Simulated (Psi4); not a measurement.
**COF2 (carbonyl fluoride): wB97X-V/aug-cc-pVDZ**

What is the vertical singlet–triplet gap of COF2 (carbonyl fluoride) at wB97X-V/aug-cc-pVDZ? 

The calculation is run with Psi4 1.11.

2 further runs of the same task are left out: 2 that didn't finish.

**Measured values to compare with.**

From NIST CCCBDB, for the gas: dipole moment 0.95 D.

The results are compared with them further down.

## (1) The structure to begin with

COF2: 4 atoms, total charge 0, spin state singlet. As SMILES, `O=C(F)F`. The coordinates come from a PBE0-D4/def2-TZVP relaxation.

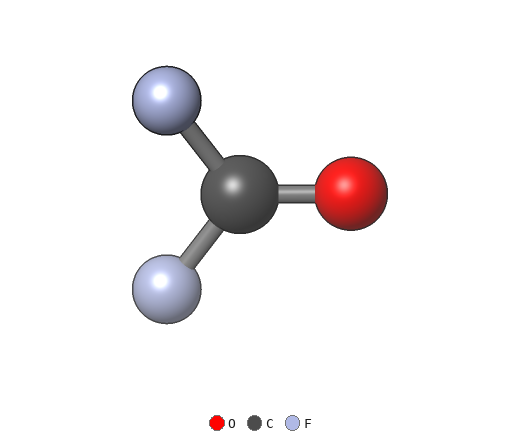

Viewed from a chosen angle; oxygen red, carbon dark grey, fluorine light blue.

## (2) A single-point energy at wB97X-V/aug-cc-pVDZ

Contents of job.json:

```json
{
 "schema_name": "qcschema_input",
 "schema_version": 1,
 "molecule": {
  "schema_name": "qcschema_molecule",
  "schema_version": 2,
  "symbols": ["O", "C", "F", "F"],
  "geometry": [-2.34828707, -0.29744289, 0.29084775, -0.17353355, -0.02197751, 0.02148619, 1.59774454, -1.5621799, 0.80250999, 0.92405718, 1.8816003, -1.11486282],
  "molecular_charge": 0,
  "molecular_multiplicity": 1,
  "fix_symmetry": "c1",
  "fix_com": true,
  "fix_orientation": true
 },
 "driver": "energy",
 "model": {
  "method": "wb97x-v",
  "basis": "aug-cc-pVDZ"
 },
 "keywords": {
  "reference": "rks",
  "puream": true,
  "e_convergence": 1e-09,
  "d_convergence": 1e-08,
  "scf_type": "pk",
  "dft_radial_points": 99,
  "dft_spherical_points": 590
 }
}
```

The run is started by

```sh
$ psi4 --qcschema job.json -n 1 --memory 2200MB
```

stdout:

```text
[...]
  Running in c1 symmetry.
[...]
  Nuclear repulsion =  120.136422958684221
[...]
  Multiplicity = 1
[...]
  Nalpha       = 16
  Nbeta        = 16
[...]
    Number of basis functions: 92
[...]
   @RKS iter   1:  -312.80538670936528   -2.99028e-01   7.13087e-03 ADIIS/DIIS
[...]
   @RKS iter  11:  -312.96046226163514   -2.61480e-12   4.17742e-09 DIIS
[...]
    Orbital Energies [Eh]
    ---------------------
    Doubly Occupied:
       1A    -24.869693     2A    -24.869689     3A    -19.290238
       4A    -10.556663     5A     -1.487744     6A     -1.412905
       7A     -1.258683     8A     -0.830004     9A     -0.756190
      10A     -0.710277    11A     -0.678147    12A     -0.604976
      13A     -0.598400    14A     -0.583632    15A     -0.518494
      16A     -0.475408
[...]
  @RKS Final Energy:  -312.96046226163514
   => Energetics <=
    Nuclear Repulsion Energy =            120.1364229586842214
    One-Electron Energy =                -670.3215570403975789
    Two-Electron Energy =                 262.1389974272063910
    DFT Exchange-Correlation Energy =     -25.0469388466677501
    Empirical Dispersion Energy =           0.0000000000000000
    VV10 Nonlocal Energy =                  0.1326132395395941
    Total Energy =                       -312.9604622616351435
[...]
 Multipole Moments:
 ------------------------------------------------------------------------------------
     Multipole            Electronic (a.u.)      Nuclear  (a.u.)        Total (a.u.)
 ------------------------------------------------------------------------------------
 L = 1.  Multiply by 2.5417464519 to convert [e a0] to [Debye]
 Dipole X            :         -2.4380673            2.8687176            0.4306503
 Dipole Y            :         -0.3088192            0.3633754            0.0545563
 Dipole Z            :          0.3021319           -0.3554763           -0.0533445
 Magnitude           :                                                    0.4373577
[...]
```

The result, in JSON:

```text
{
 "driver": "energy",
 "model": {
  "method": "wb97x-v",
  "basis": "aug-cc-pVDZ"
 },
 "success": true,
 "return_result": -312.96046226163514,
 "properties": {
  "calcinfo_nbasis": 92,
  "calcinfo_nmo": 92,
  "calcinfo_nalpha": 16,
  "calcinfo_nbeta": 16,
  "calcinfo_natom": 4,
  "nuclear_repulsion_energy": 120.13642295868422,
  "return_energy": -312.96046226163514,
  "scf_one_electron_energy": -670.3215570403976,
  "scf_two_electron_energy": 262.1389974272064,
  "scf_vv10_energy": 0.13261323953959409,
  "scf_xc_energy": -25.04693884666775,
  "scf_dipole_moment": [0.4306503270554689, 0.05455625191788149, -0.05334445983570624],
  "scf_total_energy": -312.96046226163514,
  "scf_iterations": 11
 }
}
```

It took 61 s on 1 thread of Intel Xeon Platinum 8259CL at 2.50GHz (Skylake/Cascade Lake), shared host; peak memory 1 GiB.

## (3) The triplet at the same level

Contents of cf2o.py:

```python
import psi4

psi4.set_memory(2200000000)
psi4.set_num_threads(1)
psi4.set_output_file('run.log', False)

mol = psi4.geometry("""
0 3
O     -1.242660    -0.157400     0.153910
C     -0.091830    -0.011630     0.011370
F      0.845490    -0.826670     0.424670
F      0.488990     0.995700    -0.589960
symmetry c1
""")

psi4.set_options({
    'basis': 'aug-cc-pVDZ',
    'reference': 'uks',
    'puream': True,
    'e_convergence': 1e-09,
    'd_convergence': 1e-08,
    'scf_type': 'pk',
    'dft_radial_points': 99,
    'dft_spherical_points': 590,
    'maxiter': 100,
})

e, wfn = psi4.energy('wb97x-v', molecule=mol, return_wfn=True)
print('E =', round(e, 9))
for k, v in sorted(psi4.core.scalar_variables().items()):
    print(f'{k:45s} {v:18.10f}')
```

The run is started by

```sh
$ python cf2o.py
```

run.log:

```text
[...]
  Running in c1 symmetry.
[...]
  Nuclear repulsion =  120.136422940772235
[...]
  Multiplicity = 3
[...]
  Nalpha       = 17
  Nbeta        = 15
[...]
    Number of basis functions: 92
[...]
   @UKS iter   1:  -312.61912133498424   -1.12762e-01   4.33156e-03 DIIS/ADIIS
[...]
   @UKS iter  15:  -312.70978336835924   -1.98952e-12   2.72141e-09 DIIS
[...]
   @S^2 Observed:                2.005460049E+00
[...]
    Orbital Energies [Eh]
    ---------------------
    Alpha Occupied:
       1A    -24.844361     2A    -24.844359     3A    -19.383614
       4A    -10.448412     5A     -1.463150     6A     -1.386773
       7A     -1.333232     8A     -0.812111     9A     -0.754641
      10A     -0.716916    11A     -0.708561    12A     -0.607792
      13A     -0.599232    14A     -0.587973    15A     -0.579310
      16A     -0.550896    17A     -0.223063
    Alpha Virtual:
      18A      0.056289    19A      0.089574    20A      0.090401
      21A      0.091120    22A      0.195511    23A      0.201097
      24A      0.216552    25A      0.226999    26A      0.256060
[...]
  @UKS Final Energy:  -312.70978336835924
   => Energetics <=
    Nuclear Repulsion Energy =            120.1364229407722348
    One-Electron Energy =                -670.3206031630135158
    Two-Electron Energy =                 262.4252857172010067
    DFT Exchange-Correlation Energy =     -25.0834658797454040
    Empirical Dispersion Energy =           0.0000000000000000
    VV10 Nonlocal Energy =                  0.1325770164263834
    Total Energy =                       -312.7097833683592398
[...]
 Multipole Moments:
 ------------------------------------------------------------------------------------
     Multipole            Electronic (a.u.)      Nuclear  (a.u.)        Total (a.u.)
 ------------------------------------------------------------------------------------
 L = 1.  Multiply by 2.5417464519 to convert [e a0] to [Debye]
 Dipole X            :          0.9137897           -1.1401014           -0.2263117
 Dipole Y            :          0.1157498           -0.1444089           -0.0286591
 Dipole Z            :         -0.1131818            0.1412094            0.0280276
 Magnitude           :                                                    0.2298345
[...]
```

The script printed:

```text
E = -312.709783368
CURRENT ENERGY                                   -312.7097833684
CURRENT REFERENCE ENERGY                         -312.7097833684
DD SOLVATION ENERGY                                 0.0000000000
DFT FUNCTIONAL TOTAL ENERGY                      -312.7097833684
DFT TOTAL ENERGY                                 -312.7097833684
DFT VV10 ENERGY                                     0.1325770164
DFT XC ENERGY                                     -25.0834658797
GRID ELECTRONS ALPHA                               16.9999999576
GRID ELECTRONS BETA                                14.9999999547
GRID ELECTRONS TOTAL                               31.9999999123
NUCLEAR REPULSION ENERGY                          120.1364229408
ONE-ELECTRON ENERGY                              -670.3206031630
PCM POLARIZATION ENERGY                             0.0000000000
PE ENERGY                                           0.0000000000
SCF ITERATION ENERGY                             -312.7097833684
SCF ITERATIONS                                     15.0000000000
SCF TOTAL ENERGY                                 -312.7097833684
TWO-ELECTRON ENERGY                               262.4252857172
XC GRID RADIAL POINTS                              99.0000000000
XC GRID SPHERICAL POINTS                          590.0000000000
XC GRID TOTAL POINTS                           228515.0000000000
```

It took 87 s on 1 thread of Intel Xeon Platinum 8259CL at 2.50GHz (Skylake/Cascade Lake), shared host; peak memory 1 GiB.

## (4) Outcome

Level: wB97X-V/aug-cc-pVDZ.

| quantity | value |
| --- | --- |
| singlet: total energy | -312.96046 Eh |
| singlet: dipole moment | 1.11 D |
| singlet: HOMO energy | -12.94 eV |
| singlet: LUMO energy | 1.48 eV |
| singlet: HOMO–LUMO gap | 14.42 eV |
| triplet: total energy | -312.70978 Eh |
| triplet: dipole moment | 0.58 D |
| triplet: HOMO energy (highest over α and β) | -6.07 eV |
| triplet: LUMO energy (lowest over α and β) | -4.83 eV |
| triplet: ⟨S²⟩ | 2.005 |
| vertical energy of the triplet above the singlet | 6.821 eV |

At this shape the triplet lies 6.82 eV (157 kcal/mol) above the singlet. At wB97X-V/aug-cc-pVDZ: The measured dipole moment is 0.95 D (NIST CCCBDB); the computed value is 0.16 D (17 %) too high.
